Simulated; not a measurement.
## TiO$_{2}$: single-point calculation

System: TiO$_{2}$ (6 atoms in the cell).
Method: DFT PBE+U, scalar-relativistic, plane waves, PAW, Ueff = 4 eV on Ti d, no spin polarisation.

The structure derives from an entry of the Crystallography Open Database. Figures and captions count atoms from 1; the log counts them from 0 in places.

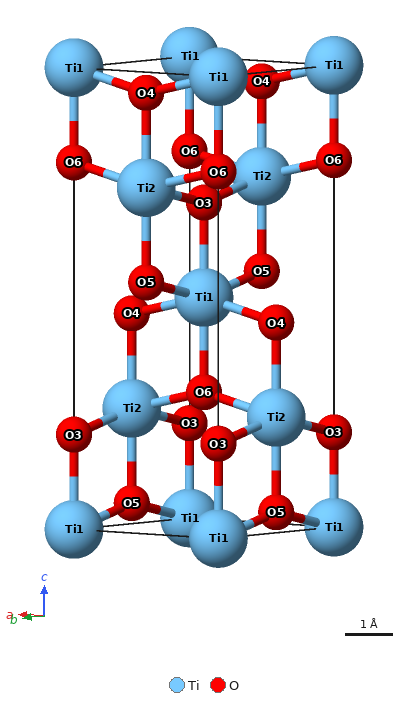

**Figure 1.** The structure (ball-and-stick view of the cell 2 times as large as that of the calculation, set on its symmetry axes, seen at an oblique angle; atoms are numbered from 1 in the order of the input). Near neighbours in the crystal (not all of them lie inside the picture): Ti has 6 O at 2.05 to 2.06 Å; O has 3 Ti at 2.05 to 2.06 Å.

## Key numbers

| quantity | value |
| --- | --- |
| outcome | converged |
| space group (tolerance 0.01 Å) | I4₁/amd (141) |
| electrons treated | 48 |
| free energy | −7270.2553 eV |
| Fermi energy | 6.693 eV |
| gap on the k-point mesh | 2.29 eV |
| pressure | −18.77 GPa |
| largest force (length of the vector) | 0.467 eV/Å |
| hardware | 2 threads of Intel Xeon @ 2.50GHz (Skylake/Cascade Lake), 189 GiB of memory available, shared host |
| wall time | 26 s (CPU time 48 s) |
| peak memory | 0.66 GiB |

## Remarks

The cell is under a tension of 18.8 GPa at this level, so it is not at its equilibrium volume.

## Input
```yaml
crystal:
  lattice:
    - [-2.0043, 2.0043, 5.01915]
    - [2.0043, -2.0043, 5.01915]
    - [2.0043, 2.0043, -5.01915]
  atoms:
    - { symbol: Ti, position: [0.0, 0.0, 0.0] }
    - { symbol: Ti, position: [0.75, 0.25, 0.5] }
    - { symbol: O, position: [0.2052682436, 0.2052682436, 0.0] }
    - { symbol: O, position: [0.9552682436, 0.4552682436, 0.5] }
    - { symbol: O, position: [0.5447317564, 0.0447317564, 0.5] }
    - { symbol: O, position: [0.7947317564, 0.7947317564, 0.0] }
basis:
  ecutwfc: 520.0
kpoints:
  mp_grid: { grid: [8, 8, 8] }
hamiltonian:
  xc: pbe
  hubbard: { sites: [{ species: Ti, l: d, u_eff: 4.0 }] }
scf:
  occupations: { method: gaussian, width: 0.05 }
output:
  forces: true
  stress: true
  eigenvalues: true
  write_density: true
  write_potential: true
  elf: true
  volumetric_format: npy
```

Launch command:
```bash
dft run input.yaml --threads 2 --pin off --max-ram 4096MiB --backend cpu --events-out ev --progress --plain --runs-dir out
```

## Output
```
Ti: projections on atomic orbitals take those of the free atom [Ne] 3s2 3p6 3d2 4s2, of charge +0.00 (hamiltonian.pseudopotentials.projection_atoms); the dataset's partial waves leave at most 4.1e-7 of an orbital's norm unspanned inside its sphere
O: projections on atomic orbitals take those of the free atom [He] 2s2 2p4, of charge +0.00 (hamiltonian.pseudopotentials.projection_atoms); the dataset's partial waves leave at most 1.9e-8 of an orbital's norm unspanned inside its sphere
Engine: dft, x86_64-unknown-linux-gnu
Pseudopotentials: kind: paw
Pseudopotential: Ti, paw, valence charge 12, recommended cutoff 420 eV (normal), Ti.paw
Pseudopotential: O, paw, valence charge 6, recommended cutoff 420 eV (normal), O.paw
Functional definition: PBE
  parameter kappa = 0.804
  parameter beta = 0.06672455060314922
  exchange = pbe_x(kappa = kappa, mu = beta*pi^2/3)
  correlation = pbe_c(beta = beta)
Crystal: 6 atoms, lattice volume = 80.652 Å³
Basis set: ecut = 520 eV, 2155 PW (Γ), exchange–correlation on 90×90×90 points (8 copies of the dense FFT grid, shifted against one another)
Bands: 30, of which v1, the nominal top of the filled ones, is band 24 counted from 1 (23 counted from 0)
Symmetry: 16 space group operations
Space group: I41/amd (ITA 141), of the structure as read, at distance tolerance 4.3e-5 Å
k-points: 59 of 512
Non-local potential: Ti, projectors of the file, l = 0: 3, l = 1: 2, l = 2: 3, l = 3: 1
Non-local potential: O, projectors of the file, l = 0: 2, l = 1: 2, l = 2: 1
PAW form: soft (Blöchl's): semilocal exchange-correlation on the pseudo side does not see the compensation charge
PAW one-centre angular grid: Ti, 590 points (default); XC on 64 Gauss nodes
PAW one-centre angular grid: O, 110 points (default); XC on 64 Gauss nodes
Initial density: superposition of atomic densities (chi_scale 0.1, normalization cell, long waves of neutral atoms under a Hubbard term (reshape's long-wave potential 0.00 eV rms, cloud 2.26 Å wide))
Initial wavefunctions: pseudopotential atomic-orbital guess
Functional: x = pbe(κ = 0.804, μ = 0.2195149727645171), c = pbe(β = 0.06672455060314922)
SCF iter   1: F=—  HF=-7270.729371 eV  |F-HF|=—  |Δ(HF+E_count)|=         —  Δρ=7.53e-2  dr2=5.36e0  ethr=3.10e-3  ⟨swp⟩=4.4  Hψ=6994  notcnv=0
preconditioner: auto → Resta (q_TF=auto, 2.502 Å⁻¹)  ε∞=7.0  [insulator: Δε(μ)=3.089 eV  Ē_g=9.579 eV  σ=0.050 eV  W_gap=1.00  n_scr=22 (ndim 8)  ℏωp=23.4 eV  f_vac=0.014  D(μ)=0.00/eV (n_scr^D=0)  ε∞_Penn≈7.0]
SCF iter   2: F=—  HF=-7270.336465 eV  |F-HF|=—  |Δ(HF+E_count)|=   3.93e-1  Δρ=5.56e-2  dr2=1.81e0  ethr=3.10e-3  ⟨swp⟩=2.9  Hψ=3620  notcnv=0  defer=102
SCF iter   3: F=—  HF=-7270.187073 eV  |F-HF|=—  |Δ(HF+E_count)|=   1.49e-1  Δρ=2.31e-2  dr2=4.12e-1  ethr=3.10e-3  ⟨swp⟩=2.2  Hψ=2643  notcnv=0  defer=102
SCF iter   4: F=—  HF=-7270.244604 eV  |F-HF|=—  |Δ(HF+E_count)|=   5.75e-2  Δρ=5.84e-3  dr2=4.44e-2  ethr=8.57e-4  ⟨swp⟩=2.3  Hψ=2611  notcnv=0  defer=97
SCF iter   5: F=—  HF=-7270.250526 eV  |F-HF|=—  |Δ(HF+E_count)|=   5.92e-3  Δρ=2.63e-3  dr2=1.01e-2  ethr=9.26e-5  ⟨swp⟩=2.5  Hψ=2701  notcnv=0  defer=96
SCF iter   6: F=—  HF=-7270.255108 eV  |F-HF|=—  |Δ(HF+E_count)|=   4.58e-3  Δρ=1.41e-3  dr2=1.75e-3  ethr=2.11e-5  ⟨swp⟩=2.0  Hψ=2636  notcnv=0  defer=96
SCF iter   7: F=—  HF=-7270.255208 eV  |F-HF|=—  |Δ(HF+E_count)|=   1.00e-4  Δρ=2.76e-4  dr2=6.20e-5  ethr=3.65e-6  ⟨swp⟩=2.0  Hψ=2207  notcnv=0  defer=96
SCF iter   8: F=—  HF=-7270.255320 eV  |F-HF|=—  |Δ(HF+E_count)|=   1.12e-4  Δρ=5.07e-5  dr2=2.15e-6  ethr=1.29e-7  ⟨swp⟩=2.1  Hψ=3015  notcnv=0  defer=96
SCF iter   9: F=—  HF=-7270.255323 eV  |F-HF|=—  |Δ(HF+E_count)|=   3.01e-6  Δρ=1.97e-5  dr2=3.35e-7  ethr=4.49e-9  ⟨swp⟩=2.0  Hψ=2467  notcnv=0  defer=96
SCF iter  10: F=-7270.255323 eV  HF=-7270.255323 eV  |F-HF|=1.26e-8  |Δ(HF+E_count)|=   1.28e-7  Δρ=4.22e-6  dr2=1.54e-8  ethr=2.08e-10  ⟨swp⟩=13.4  Hψ=11684  notcnv=0
SCF 1 converged in 10 iterations: F = -7270.255323 eV  dr2 = 1.54e-8
  greatest PAW one-centre occupation: 0.999 electrons in one spin orbital (limit 2), on the Ti atom at site 1 (counted from 0), in its partial waves of l = 0
```

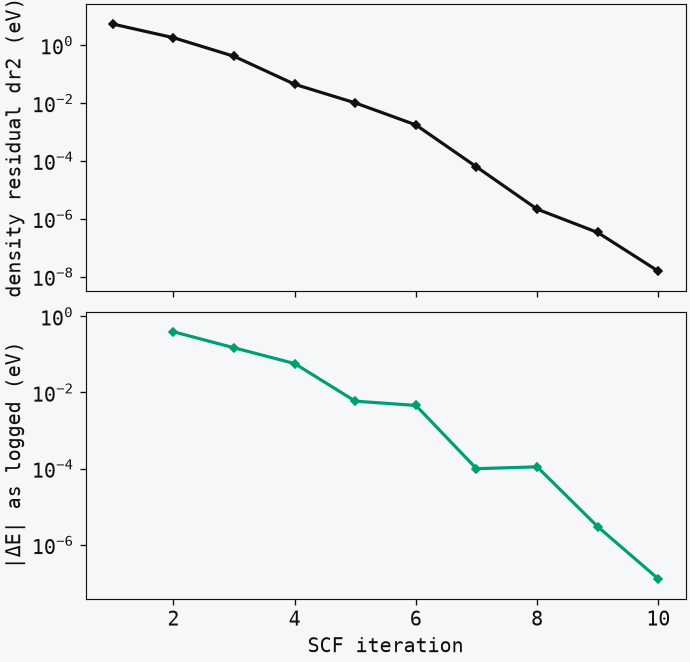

**Figure 2.** Convergence of the self-consistent field: density residual dr2 and size of the energy change against the SCF iteration. The residual falls at every step.

```
SCF converged after 10 iterations
Free energy (F): -7270.255323 eV
Harris-Foulkes:  -7270.255323 eV  (|F-HF|=1.26e-8)
Internal energy: -7270.255323 eV  (E = F + TS)
E sigma→0 (E₀):  -7270.255323 eV
Fermi energy:    6.692997 eV
--- Per-component energies (eV) ---
  E_band       = -555.483780
  E_kinetic    = 1225.646892
  E_local      = -3832.471418  (includes V_loc(G=0)·N_el)
  E_nonlocal   = 193.390262
  E_hartree    = 1470.243406
  E_xc         = -488.035333
  E_vxc        = -617.472466  (∫ρ·V_xc dr)
  E_hubbard    = 6.240567  (on-site DFT+U / exact-exchange correction)
  E_vhub       = 4.426613  (the Hubbard potential's part of the band-sum identity)
  E_paw        = -2717.599736  (= ΣΔE_a)
  E_vpaw       = -469.495828  (= ΣTr[D̂ρ^β])
  E_aug_tail   = 0.003131  (compensation charges beyond the density's cutoff)
  E_ewald      = -3127.673095
  E_smearing   = -0.000000  (= −TS)
  E_closure    = -0.000000  (closes the sum)
  Σ components = -7270.255323   (vs F -7270.255323, Δ=0.00e0)
--- Forces (eV/Å), atoms counted from 1 ---
  atom   1  Ti     0.00000000     0.00000000    -0.00000000
  atom   2  Ti    -0.00000000     0.00000000     0.00000000
  atom   3  O      0.00000000    -0.00000000    -0.46687519
  atom   4  O     -0.00000000    -0.00000000    -0.46687519
  atom   5  O     -0.00000000    -0.00000000     0.46687519
  atom   6  O      0.00000000     0.00000000     0.46687519
  max |Σ_I F_I| component: 2.22e-16 eV/Å
--- Stress (GPa, compression-positive) ---
      -19.138871      -0.000000       0.000000
       -0.000000     -19.138871      -0.000000
        0.000000      -0.000000     -18.041078
  P = ⅓ Tr σ = -18.7729 GPa (-187.729 kbar)
--- Band table (eV; the first three rows and the last of 59) ---
  k-point 0: bands = ["-52.4980", "-52.4706", "-28.7118", "-28.6070", "-28.6070", "-28.5705", "-28.5705", "-28.5199", "-11.5581", "-10.6161", "-10.5248", "-10.1796", "2.0819", "2.0819", "2.1395", "2.5416", "3.5275", "3.8003", "3.8003", "4.7936", "4.8202", "4.8202", "5.2639", "5.2639", "7.8366", "8.3246", "9.1581", "9.1581", "9.2167", "9.2259"]
  k-point 1: bands = ["-52.4966", "-52.4716", "-28.7108", "-28.6178", "-28.6099", "-28.5766", "-28.5694", "-28.5189", "-11.4525", "-10.5875", "-10.4837", "-10.1819", "1.8180", "1.9728", "2.1441", "2.6065", "3.5980", "3.6807", "3.7976", "4.4796", "4.6143", "4.7916", "4.8713", "5.3554", "8.2040", "8.3924", "8.6016", "8.9268", "8.9274", "9.1352"]
  k-point 2: bands = ["-52.4926", "-52.4741", "-28.7081", "-28.6426", "-28.6163", "-28.5916", "-28.5644", "-28.5203", "-11.1718", "-10.5126", "-10.4020", "-10.1971", "1.4272", "1.7823", "2.1566", "2.8076", "3.1589", "3.3115", "3.7148", "3.7632", "3.9035", "4.7583", "4.9537", "5.4288", "8.3809", "8.4358", "8.7180", "8.8832", "8.9143", "9.2373"]
  k-point 58: bands = ["-52.4845", "-52.4845", "-28.6185", "-28.6185", "-28.6173", "-28.6173", "-28.5598", "-28.5598", "-11.1073", "-11.1073", "-10.3547", "-10.3547", "2.1013", "2.1013", "2.3148", "2.3148", "3.9712", "3.9712", "4.2370", "4.2370", "4.3738", "4.3738", "5.4509", "5.4509", "8.0750", "8.0750", "9.0284", "9.0284", "9.0781", "9.0781"]
Occupation matrices written to [file]
```

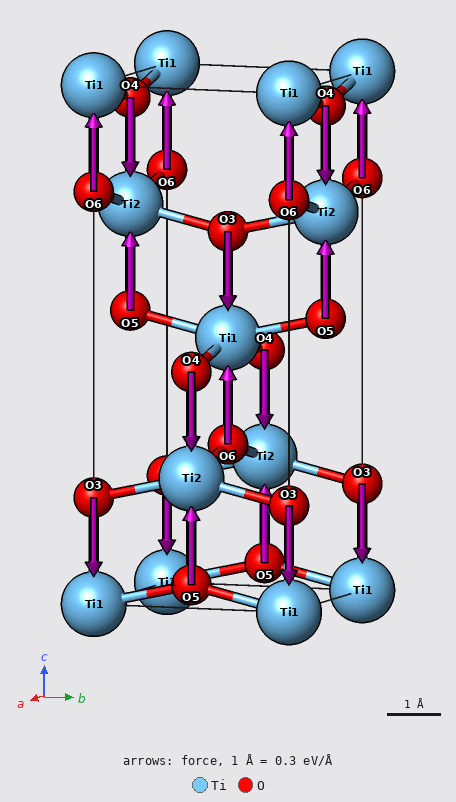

**Figure 3.** Forces on the atoms as pink arrows (ball-and-stick view of the cell 2 times as large as that of the calculation, set on its symmetry axes, seen slightly off an axis; atoms are numbered from 1 in the order of the input). The largest act on all 4 O atoms (0.47 eV/Å). The geometry is not a stationary point of this energy.

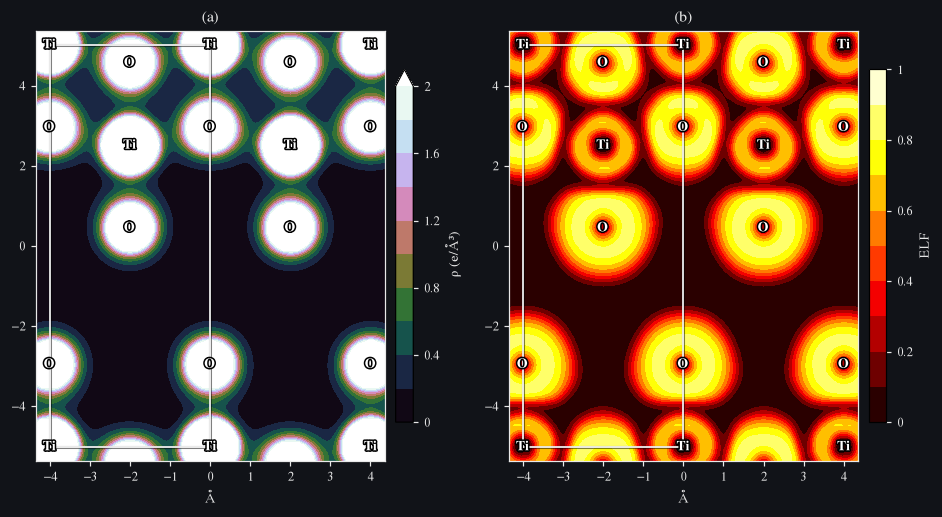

**Figure 4.** (a) valence electron density; (b) ELF on the (010) plane of the conventional cell. The plane passes through Ti and O nuclei. Ti–O (2.05 Å): ρ at the midpoint is about 0.57 e/Å³; the ELF is about 0.20 at the midpoint. Away from the nuclei the density in this plane falls to 0.01 e/Å³ at its lowest. The strong features right at Ti lie inside the PAW spheres (semicore, d or f shells) and say nothing about bonding. Core electrons are frozen (PAW), so the fields are smoothed inside the atomic spheres.

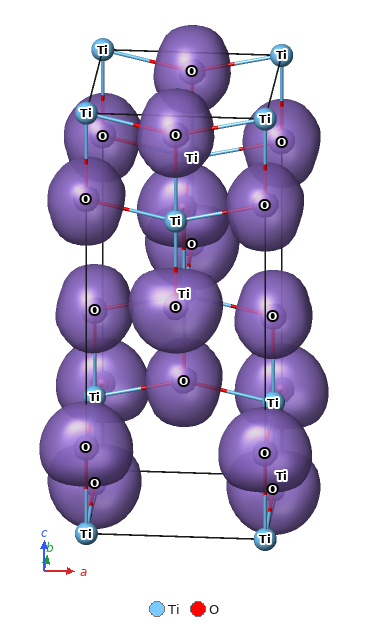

**Figure 5.** Isosurface of the ELF at 0.6 (purple), seen at an oblique angle. Core shells and regions of very low density are left out. Sticks mark near contacts. The outline is the cell set on symmetry axes. Profiles from the grid: Ti–O (2.05 Å): the ELF is about 0.20 at the midpoint.
